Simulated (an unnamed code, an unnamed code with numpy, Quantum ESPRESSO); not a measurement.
# Quantum ESPRESSO and the unnamed code on the carriers of ScF3, part 4 of 4

How far can the band-edge numbers of ScF3 be trusted? Compute them twice, with different programs.

Quantum ESPRESSO 7.5 and the unnamed code; DFT LDA, scalar-relativistic, plane waves, PseudoDojo norm-conserving pseudopotentials.

So far. Step 4 (Effective masses, Quantum ESPRESSO): The refined gap is 6.397 eV, within a few meV of the value on the ground-state mesh. The valence top is threefold here, which spin–orbit coupling would split. Step 6 (Deformation potentials, Quantum ESPRESSO): One per cent more volume, by uniform scaling, moves the gap of 6.40 eV by -50 meV.

### Step 8. Modes, infrared intensities and the static constant, Quantum ESPRESSO

The dynamical matrix is diagonalised with the sum rule, and the modes' dipoles give the ionic part of the static constant.

dynmat.in reads:

```
&INPUT
  fildyn = 'g.dyn'
  asr    = 'simple'
  fileig = 'dynmat.eig'
  lperm  = .true.
/
```

Run with:

```sh
$ dynmat.x -in dynmat.in > dynmat.out
```

What it wrote:

```text
[banner, memory and clock lines left out]
Program DYNMAT v.7.5

     Reading Dynamical Matrix from file g.dyn
     ...Force constants read
     ...epsilon and Z* read
     A direction for q was not specified:TO-LO splitting will be absent

     Polarizability (A^3 units)
     multiply by 0.703090 for Clausius-Mossotti correction
         6.309455    0.000000    0.000000
         0.000000    6.309455    0.000000
         0.000000    0.000000    6.309455

     IR activities are in (D/A)^2/amu units

# mode   [cm-1]    [THz]      IR
    1     -0.00   -0.0000    0.0000
    2     -0.00   -0.0000    0.0000
    3      0.00    0.0000    0.0000
    4    124.45    3.7308    0.0000
    5    124.45    3.7308    0.0000
    6    124.45    3.7308    0.0000
    7    188.03    5.6369    3.7272
    8    188.03    5.6369    3.7272
    9    188.03    5.6369    3.7272
   10    490.60   14.7079   14.1892
   11    490.60   14.7079   14.1892
   12    490.60   14.7079   14.1892

Electronic dielectric permittivity tensor (relative, adimensional)
         2.266881    0.000000    0.000000
         0.000000    2.266881    0.000000
         0.000000    0.000000    2.266881

 ... with zone-center polar mode contributions
         7.868688    0.000000   -0.000000
         0.000000    7.868688   -0.000000
        -0.000000   -0.000000    7.868688

9 [cm-1]
 (  0.031819   0.000000     0.018447   0.000000     0.434209  -0.000000   )
 (  0.015148   0.000000    -0.026217   0.000000    -0.617093   0.000000   )
 ( -0.045220   0.000000     0.008782   0.000000    -0.617093   0.000000   )
 ( -0.045220   0.000000    -0.026217   0.000000     0.206717  -0.000000   )
     freq (    8) =       5.636926 [THz] =     188.027629 [cm-1]
 (  0.094206   0.000000     0.424727   0.000000    -0.024948   0.000000   )
 (  0.044849   0.000000    -0.603617   0.000000     0.035456   0.000000   )
 ( -0.133884   0.000000     0.202203   0.000000     0.035456   0.000000   )
 ( -0.133884   0.000000    -0.603617   0.000000    -0.011877   0.000000   )
     freq (    9) =       5.636926 [THz] =     188.027629 [cm-1]
 (  0.424268   0.000000    -0.095691   0.000000    -0.027025   0.000000   )
 (  0.201984   0.000000     0.135995   0.000000     0.038407   0.000000   )
 ( -0.602964   0.000000    -0.045556   0.000000     0.038407   0.000000   )
 ( -0.602964   0.000000     0.135995   0.000000    -0.012866   0.000000   )
     freq (   10) =      14.707930 [THz] =     490.603727 [cm-1]
 ( -0.000000   0.000000     0.000000   0.000000    -0.311100   0.000000   )
 (  0.000000   0.000000     0.000000   0.000000    -0.101643   0.000000   )
 ( -0.000000   0.000000    -0.000000   0.000000    -0.101643   0.000000   )
 ( -0.000000   0.000000     0.000000   0.000000     0.939443   0.000000   )
     freq (   11) =      14.707930 [THz] =     490.603727 [cm-1]
 ( -0.009585   0.000000     0.310953   0.000000     0.000000   0.000000   )
 (  0.028944   0.000000     0.101595   0.000000     0.000000   0.000000   )
 ( -0.003132   0.000000    -0.938997   0.000000    -0.000000   0.000000   )
 ( -0.003132   0.000000     0.101595   0.000000    -0.000000   0.000000   )
     freq (   12) =      14.707930 [THz] =     490.603727 [cm-1]
 (  0.310953   0.000000     0.009585   0.000000     0.000000   0.000000   )
 ( -0.938997   0.000000     0.003132   0.000000     0.000000   0.000000   )
 (  0.101595   0.000000    -0.028944   0.000000    -0.000000   0.000000   )
 (  0.101595   0.000000     0.003132   0.000000    -0.000000   0.000000   )
 **************************************************************************
```

Unit eigenvectors of the mass-weighted matrix after the sum rule; no LO-TO term. Modes at Γ, with each element's share of the kinetic energy:

| mode | frequency (cm⁻¹) | symmetry | Sc % | F % |
| --- | --- | --- | --- | --- |
| 1 | 0.0 | T_1u G_15 G_4- I | 44 | 56 |
| 2 | 0.0 | T_1u G_15 G_4- I | 44 | 56 |
| 3 | 0.0 | T_1u G_15 G_4- I | 44 | 56 |
| 4 | 124.4 | T_2u G_25 G_5- | 0 | 100 |
| 5 | 124.4 | T_2u G_25 G_5- | 0 | 100 |
| 6 | 124.4 | T_2u G_25 G_5- | 0 | 100 |
| 7 | 188.0 | T_1u G_15 G_4- I | 36 | 64 |
| 8 | 188.0 | T_1u G_15 G_4- I | 36 | 64 |
| 9 | 188.0 | T_1u G_15 G_4- I | 36 | 64 |
| 10 | 490.6 | T_1u G_15 G_4- I | 20 | 80 |
| 11 | 490.6 | T_1u G_15 G_4- I | 20 | 80 |
| 12 | 490.6 | T_1u G_15 G_4- I | 20 | 80 |

Each mode apart, no LO-TO term. Infrared lines, with heights relative to the strongest:

| position (cm⁻¹) | lines merged | label | IR intensity, relative |
| --- | --- | --- | --- |
| 124 | 3 | T_2u G_25 G_5- | 0.0 |
| 188 | 3 | T_1u G_15 G_4- I | 26 |
| 491 | 3 | T_1u G_15 G_4- I | 100 |

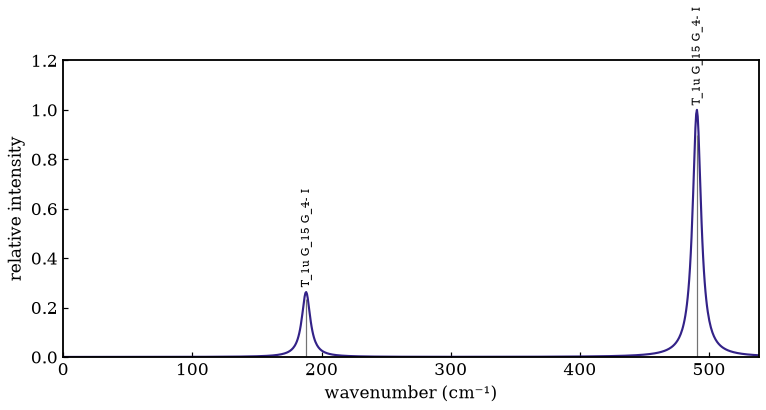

The infrared spectrum, broadened with Lorentzians of width 8 cm⁻¹; bars mark the lines.

ε₀ (ions relaxed, fixed cell):

```
7.87 0.00 0.00
0.00 7.87 0.00
0.00 0.00 7.87
```

### Step 9. Bands over the whole zone, the unnamed code

This step: DFT LDA, scalar-relativistic, plane waves, PseudoDojo norm-conserving pseudopotentials (unnamed code).

input.yaml reads:

```yaml
crystal:
  lattice:
    - [3.97028802, 0.0, 0.0]
    - [0.0, 3.97028802, 0.0]
    - [0.0, 0.0, 3.97028802]
  atoms:
    - { symbol: Sc, position: [0.0, 0.0, 0.0] }
    - { symbol: F, position: [0.5, 0.0, 0.0] }
    - { symbol: F, position: [0.0, 0.5, 0.0] }
    - { symbol: F, position: [0.0, 0.0, 0.5] }
kpoints:
  mp_grid: { grid: [6, 6, 6] }
  band_path:
    path:
      - [[0.0, 0.0, 0.0], [0.0, 0.5, 0.0], [0.5, 0.5, 0.0], [0.0, 0.0, 0.0], [0.5, 0.5, 0.5], [0.0, 0.5, 0.0]]
      - [[0.5, 0.5, 0.5], [0.5, 0.5, 0.0]]
    npoints: 8
hamiltonian:
  xc: lda
  pseudopotentials: { kind: nc, accuracy: standard }
scf:
  occupations: { method: gaussian, width: 0.01 }
  n_extra_bands: 10
output:
  eigenvalues: true
  boltztrap: { nscf_kmesh: [14, 14, 14] }
basis:
  ecutwfc: 1142.88
checkpoint:
  read: start.run
  write: ck
  compress: false
  write_wavefunctions: false
  write_every: 100000
```

Run with:

```sh
$ dft run input.yaml --threads 4 --pin off --max-ram 9216MiB --backend cpu --events-out ev --progress --plain --runs-dir out
```

What it wrote:

```text
scf.n_extra_bands = 10 over 16 filled bands (N_el = 32.0): the run solves 26 bands
Engine: dft, x86_64-unknown-linux-gnu
Pseudopotentials: kind: nc
Pseudopotential: Sc, nc, valence charge 11, recommended cutoff 1061.244064 eV (normal), Sc.nc.paw (PseudoDojo's, or run here from an input of PseudoDojo's; its table is named by hamiltonian.pseudopotentials.accuracy)
[...]
--- Band table (eV; the first three rows and the last of 20) ---
  k-point 0: bands = [... 12 lower, -0.9753, -0.9132, -0.9132, -0.9132, 6.0383, 6.0383, 6.0383, 7.3777, ... 6 higher]
  k-point 1: bands = [... 12 lower, -1.0969, -1.0093, -0.9301, -0.9301, 6.0495, 6.2829, 6.2829, 7.7366, ... 6 higher]
  k-point 2: bands = [... 12 lower, -1.3919, -1.0763, -0.9286, -0.9286, 6.0720, 6.7695, 6.7695, 7.9676, ... 6 higher]
  k-point 19: bands = [... 12 lower, -2.7625, -0.3589, -0.3589, -0.3589, 7.7913, 7.7913, 7.7913, 10.8572, ... 6 higher]
[key lines of the parts left out:]
SCF converged after 2 iterations
Free energy (F): -3331.298650 eV
Fermi energy:    2.839719 eV
```

The job ended after 5.5 s (4 threads; peak memory 0.72 GiB).

Numbers from this step:

* free energy: -3331.2987 eV
* energy per atom: -832.8247 eV
* direct gap on the ground-state mesh: 6.952 eV

Electronic bands along the path, in eV, zero at the Fermi level of the run; v1 is the highest filled band, c1 the lowest empty one:

| point | v4 | v3 | v2 | v1 | c1 | c2 | c3 | c4 |
| --- | --- | --- | --- | --- | --- | --- | --- | --- |
| Γ | -3.81 | -3.75 | -3.75 | -3.75 | 3.20 | 3.20 | 3.20 | 4.54 |
| X | -4.43 | -3.95 | -3.77 | -3.77 | 3.24 | 4.17 | 4.17 | 5.13 |
| M | -4.40 | -4.20 | -4.20 | -3.20 | 4.21 | 4.21 | 4.90 | 5.82 |
| Γ | -3.81 | -3.75 | -3.75 | -3.75 | 3.20 | 3.20 | 3.20 | 4.54 |
| R | -5.60 | -3.20 | -3.20 | -3.20 | 4.95 | 4.95 | 4.95 | 8.02 |
| X | -4.43 | -3.95 | -3.77 | -3.77 | 3.24 | 4.17 | 4.17 | 5.13 |
| jump to R | -5.60 | -3.20 | -3.20 | -3.20 | 4.95 | 4.95 | 4.95 | 8.02 |
| M | -4.40 | -4.20 | -4.20 | -3.20 | 4.21 | 4.21 | 4.90 | 5.82 |

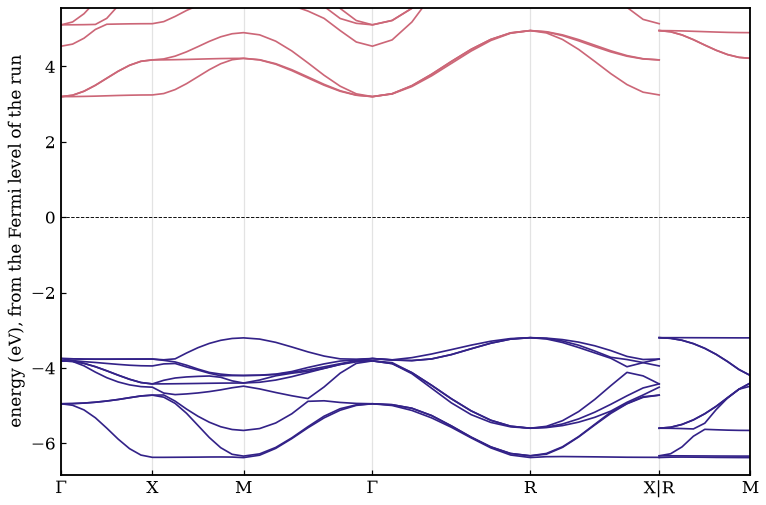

Electronic bands along the path; lines of filled and empty bands in two colours.

The path shows an indirect gap of 6.40 eV (valence top at R, conduction bottom at Γ). The least direct gap is 6.95 eV.

### Step 10. Effective masses, the unnamed code

input.yaml, the sections that differ from step 9:

```yaml
kpoints:
  mp_grid: { grid: [6, 6, 6] }
output:
  eigenvalues: true
  eigenstates:
    kpoints:
      - [0.0, 0.0, 0.0]
      - [0.005055128, 0.0, 0.0]
      - [0.0, 0.005055128, 0.0]
      - [0.0, 0.0, 0.005055128]
      - [0.003574515, 0.003574515, 0.0]
      - [0.003574515, -0.003574515, 0.0]
      - [0.003574515, 0.0, 0.003574515]
      - [0.003574515, 0.0, -0.003574515]
      [... 151 more points cut here ...]
# crystal, hamiltonian, scf, basis, checkpoint: as in step 9
```

What it wrote:

```text
[...]
Crystal: 4 atoms, lattice volume = 62.584 Å³
Basis set: ecut = 1142.88 eV, 5449 PW (Γ)
Bands: 26, of which v1, the nominal top of the filled ones, is band 16 counted from 1 (15 counted from 0)
Symmetry: 48 space group operations
[...]
k-points: 20 of 216
[...]
--- Band table (eV; the first three rows and the last of 20) ---
  k-point 0: bands = [... 12 lower, -0.9753, -0.9132, -0.9132, -0.9132, 6.0383, 6.0383, 6.0383, 7.3777, ... 6 higher]
  k-point 1: bands = [... 12 lower, -1.0969, -1.0093, -0.9301, -0.9301, 6.0495, 6.2829, 6.2829, 7.7366, ... 6 higher]
  k-point 2: bands = [... 12 lower, -1.3919, -1.0763, -0.9286, -0.9286, 6.0720, 6.7695, 6.7695, 7.9676, ... 6 higher]
  k-point 19: bands = [... 12 lower, -2.7625, -0.3589, -0.3589, -0.3589, 7.7913, 7.7913, 7.7913, 10.8572, ... 6 higher]
[key lines of the parts left out:]
SCF converged after 2 iterations
Free energy (F): -3331.298650 eV
Fermi energy:    2.839719 eV
```

It took 5.8 s on 4 threads; peak memory 0.84 GiB.

Principal masses from central differences at 0.008 and 0.03 1/Å; none where several bands meet, where no mass tensor could be fitted or where the gap at the point is too small for a parabola. Band extrema:

| band | point | k1 | k2 | k3 | valleys in the zone | degeneracy | E - E_VBM (eV) | direct gap there (eV) | m1 (m_e) | m2 (m_e) | m3 (m_e) | DOS mass of one valley (m_e) | conductivity mass (m_e) | non-parabolicity (1/eV) |
| --- | --- | --- | --- | --- | --- | --- | --- | --- | --- | --- | --- | --- | --- | --- |
| conduction | Γ | 0 | 0 | 0 | 1 | 3 | 6.397 | 6.952 | - | - | - | - | - | - |
| valence | R | -0.5 | -0.5 | -0.5 | 1 | 3 | 0 | 8.15 | - | - | - | - | - | - |
| valence | Γ | 0 | 0 | 0 | 1 | 3 | -0.5543 | 6.952 | - | - | - | - | - | - |

Cartesian directions of the cell. Directional masses, by row:

| band | point | branch from the edge | offset from the edge (eV) | m along 100 (m_e) | m along 010 (m_e) | m along 001 (m_e) | m along 110 (m_e) | m along 101 (m_e) | m along 011 (m_e) | m along 111 (m_e) |
| --- | --- | --- | --- | --- | --- | --- | --- | --- | --- | --- |
| conduction | Γ | 1 | 0 | 21.7 | 21.7 | 21.7 | 1.99 | 1.99 | 1.99 | 1.53 |
| conduction | Γ | 2 | 0 | 0.985 | 0.985 | 0.985 | 1.79 | 1.79 | 1.79 | 1.41 |
| conduction | Γ | 3 | 0 | 0.985 | 0.985 | 0.985 | 0.985 | 0.985 | 0.985 | 1.41 |
| valence | R | 1 | 0 | - | - | - | 5.87 | 5.87 | 5.87 | 4.44 |
| valence | R | 2 | 0 | 2.15 | 2.15 | 2.15 | 3.34 | 3.34 | 3.34 | 2.82 |
| valence | R | 3 | 0 | 2.15 | 2.15 | 2.15 | 2.15 | 2.15 | 2.15 | 2.82 |
| valence | Γ | 1 | 0 | 4.44 | 4.44 | 4.44 | 4.34 | 4.34 | 4.34 | 2.08 |
| valence | Γ | 2 | 0 | 4.44 | 4.44 | 4.44 | 1.63 | 1.63 | 1.63 | 2.08 |
| valence | Γ | 3 | 0 | 0.658 | 0.658 | 0.658 | 0.888 | 0.888 | 0.888 | 0.991 |

The refined gap is 6.397 eV, within a few meV of the value on the ground-state mesh. The valence top is threefold here, which spin–orbit coupling would split.

### Step 11. Transport from the interpolated bands, the unnamed code

This step: DFT LDA, scalar-relativistic, plane waves, PseudoDojo norm-conserving pseudopotentials (unnamed code with numpy post-processing).

Mean of the diagonal. Table of Seebeck coefficient by n-type doping:

| n-type doping (cm^-3) | 300 K (μV/K) | 600 K (μV/K) | 900 K (μV/K) |
| --- | --- | --- | --- |
| 1.0e17 | -932 | -1003 | -1040 |
| 1.0e18 | -734 | -804 | -841 |
| 3.0e18 | -640 | -710 | -747 |
| 1.0e19 | -536 | -606 | -643 |
| 3.0e19 | -442 | -511 | -548 |
| 1.0e20 | -339 | -408 | -445 |
| 3.0e20 | -247 | -314 | -350 |
| 1.0e21 | -151 | -212 | -247 |

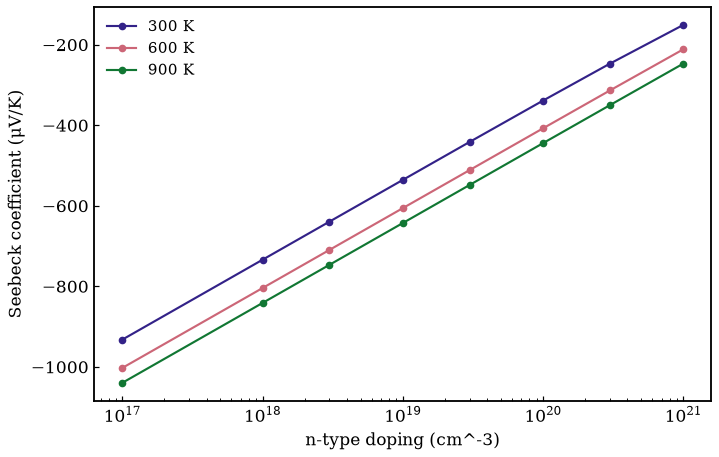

Seebeck coefficient against n-type doping.

Mean of the diagonal. Seebeck coefficient against p-type doping:

| p-type doping (cm^-3) | 300 K (μV/K) | 600 K (μV/K) | 900 K (μV/K) |
| --- | --- | --- | --- |
| 1.0e17 | 1018 | 1076 | 1111 |
| 1.0e18 | 820 | 878 | 912 |
| 3.0e18 | 725 | 783 | 818 |
| 1.0e19 | 621 | 680 | 714 |
| 3.0e19 | 526 | 585 | 619 |
| 1.0e20 | 423 | 481 | 515 |
| 3.0e20 | 328 | 386 | 421 |
| 1.0e21 | 225 | 283 | 317 |

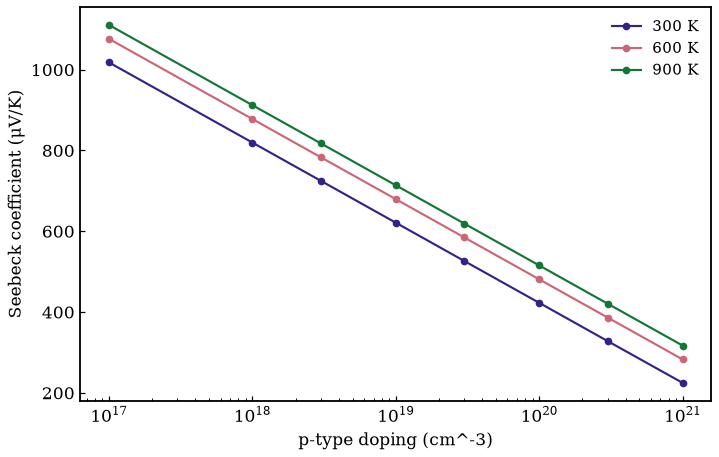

Seebeck coefficient against p-type doping.

Settings: bands on 14×14×14 points, 832 star functions (5 a point), sums on 88×88×88; no shift of the gap.

### Step 12. Deformation potentials, the unnamed code

This step gave:

```
bulk modulus                            : 107 GPa
conduction volume potential             : 1.806 eV, from the deepest semicore band
valence volume potential                : 6.818 eV, from the deepest semicore band
C11                                     : 282 GPa
effective acoustic potentials           : 1.81 eV, electrons, as the scattering model takes them: the volume part, with a shear part where a uniaxial potential or b and d were obtained; below cubic symmetry the r.m.s. over the strain directions that were run, each counted once
volume deformation potential of the gap : -5.012 eV, dE_gap/dlnV
```

Central differences at +-0.005; hydro per unit volume strain; trig: xy = yz = xz; mean over a degenerate set; potential at the nuclei: smooth potential under a Gaussian of 0.2 Å, mean over atoms; neither reference gives absolute potentials. Deformation, by row:

| strain | band | point | kx (Å⁻¹) | ky (Å⁻¹) | kz (Å⁻¹) | dE/d(strain), from the electrostatic potential at the nuclei (eV) | the same from the deepest semicore band (eV) | lowest branch less the mean (eV) | highest branch less the mean (eV) |
| --- | --- | --- | --- | --- | --- | --- | --- | --- | --- |
| hydro | conduction | Γ | 0 | 0 | 0 | -3.107 | 1.806 | 0 | 0 |
| hydro | valence | R | -0.791 | -0.791 | -0.791 | 1.905 | 6.818 | 0 | 0 |
| zz | conduction | Γ | 0 | 0 | 0 | -3.14 | 1.816 | -0.338 | 0.169 |
| zz | valence | R | -0.791 | -0.791 | -0.791 | 1.912 | 6.869 | -3.328 | 1.664 |
| trig | conduction | Γ | 0 | 0 | 0 | -0.018 | 0.015 | -0.198 | 0.397 |
| trig | valence | R | -0.791 | -0.791 | -0.791 | 0.015 | 0.048 | -0.143 | 0.071 |

One per cent more volume, by uniform scaling, moves the gap of 6.40 eV by -50 meV.

### Step 13. Zone-centre phonons and dielectric response, the unnamed code

Phonons follow from the second derivative of the energy, found here by linear response.

This step: DFT LDA, scalar-relativistic, plane waves, PseudoDojo norm-conserving pseudopotentials (unnamed code).

input.yaml, the sections that differ from step 10:

```yaml
scf:
  occupations: { method: fixed }
output:
  eigenvalues: true
phonons:
  method: dfpt
  dielectric: true
  rigid_motions: translations
# crystal, kpoints, hamiltonian, basis: as in step 10
# checkpoint: removed
```

What it wrote:

```text
[...]
Crystal: 4 atoms, lattice volume = 62.584 Å³
Basis set: ecut = 1142.88 eV, 5449 PW (Γ), exchange–correlation on 90×90×90 points (8 copies of the dense FFT grid, shifted against one another)
Bands: 20, of which v1, the nominal top of the filled ones, is band 16 counted from 1 (15 counted from 0)
Symmetry: 48 space group operations
k-points: 80 of 216 (irreducible under 2 space group operations, time reversal used)
[...]
optical modes at Γ + LO–TO along q̂ = [1.0000, 0.0000, 0.0000]:
      ω (cm⁻¹)  modes    IR ((D/Å)²/amu)
[...]
optical modes at Γ + LO–TO along q̂ = [0.0000, 1.0000, 0.0000]:
      ω (cm⁻¹)  modes    IR ((D/Å)²/amu)
[...]
optical modes at Γ + LO–TO along q̂ = [0.0000, 0.0000, 1.0000]:
      ω (cm⁻¹)  modes    IR ((D/Å)²/amu)
[...]
187.92      2             7.4529
        246.87      1             0.7238
        490.67      2            28.3701
        696.01      1            17.1877
[key lines of the parts left out:]
SCF converged after 11 iterations
Free energy (F): -3331.298650 eV
Fermi energy:    -0.358868 eV
```

Elapsed: 40 s, on 4 threads; peak memory 1.7 GiB.

This step gave:

```yaml
free_energy: -3331.2986 eV
vbm_k: -0.5, -0.5, -0.5
cbm_k: 0, 0, 0
point_group: m-3m
```

ε∞:

```
2.27 0.00 0.00
0.00 2.27 0.00
0.00 0.00 2.27
```

ε₀ (ions relaxed, fixed cell):

```
7.87 0.00 0.00
0.00 7.87 0.00
0.00 0.00 7.87
```

Born charge (rows field, columns displacement) (e), principal values of the symmetric part by kind of site:

| atom | atoms with these values | low | middle | high | mean |
| --- | --- | --- | --- | --- | --- |
| Sc1 | 1 | 3.97 | 3.97 | 3.97 | 3.97 |
| F2 | 3 | -2.69 | -0.64 | -0.64 | -1.32 |

In full for F2:

```
-2.69  0.00  0.00
 0.00 -0.64  0.00
 0.00  0.00 -0.64
```

The ions raise the dielectric constant from 2.27 to 7.87, as means over the axes. At Γ itself the modes leave out the LO-TO term; with it the longitudinal polar modes lie above their transverse partners.

### Step 14. Results

* gap: 6.40 (Quantum ESPRESSO), 6.40 (unnamed code) eV
* Seebeck, n-type 1e19 cm⁻³, 300 K: -536 (Quantum ESPRESSO), -536 (unnamed code) µV/K
* Seebeck, p-type 1e19 cm⁻³, 300 K: 621 (Quantum ESPRESSO), 621 (unnamed code) µV/K
* volume deformation potential of the gap: -5.01 (Quantum ESPRESSO), -5.01 (unnamed code) eV
* pressure coefficient of the gap: 46.8 (Quantum ESPRESSO), 46.8 (unnamed code) meV/GPa
* bulk modulus: 107 (Quantum ESPRESSO), 107 (unnamed code) GPa
* C44: 18 (Quantum ESPRESSO), 18 (unnamed code) GPa
* ε∞: 2.27 (Quantum ESPRESSO), 2.27 (unnamed code)
* static dielectric constant: 7.87 (Quantum ESPRESSO), 7.87 (unnamed code)

What this shows: The gaps differ by 0 meV. Among the quantities of the table that exceed 0.2 in their units, and the masses, the largest relative difference is in the ε∞ (0.0 %), and the median over these 9 is 0.0 %. Both programs use PseudoDojo norm-conserving potentials at the same cutoff, so what differs comes mostly from numerical settings: meshes, grids and thresholds, strain sizes, and the steps for the masses, which are longer in Quantum ESPRESSO away from Γ. Potentials of a single edge depend on each program's reference level, so only differences of edges are ranked here. The runs shown took (CPU time) 3.2 min in the unnamed code, on shared hosts. The structure was relaxed in Quantum ESPRESSO beforehand. The strained runs behind the potentials are not shown. Semilocal functionals usually give gaps that are too small, and light masses that are too light along with them. Without spin–orbit coupling the valence top is threefold; the coupling would split off one band and change the heavy-hole masses.

[Launcher and loader lines and one remark on files are left out of these logs.]

[Logs are printed without paths, hosts, clocks, repeated set-up lines and the standing remarks that a program may print on its own settings, such as how far it seeks lower states.]

[Hosts, paths, dates, database ids (printed as entryN), source tags and the programs' standing remarks are cut or masked in the printed files.]
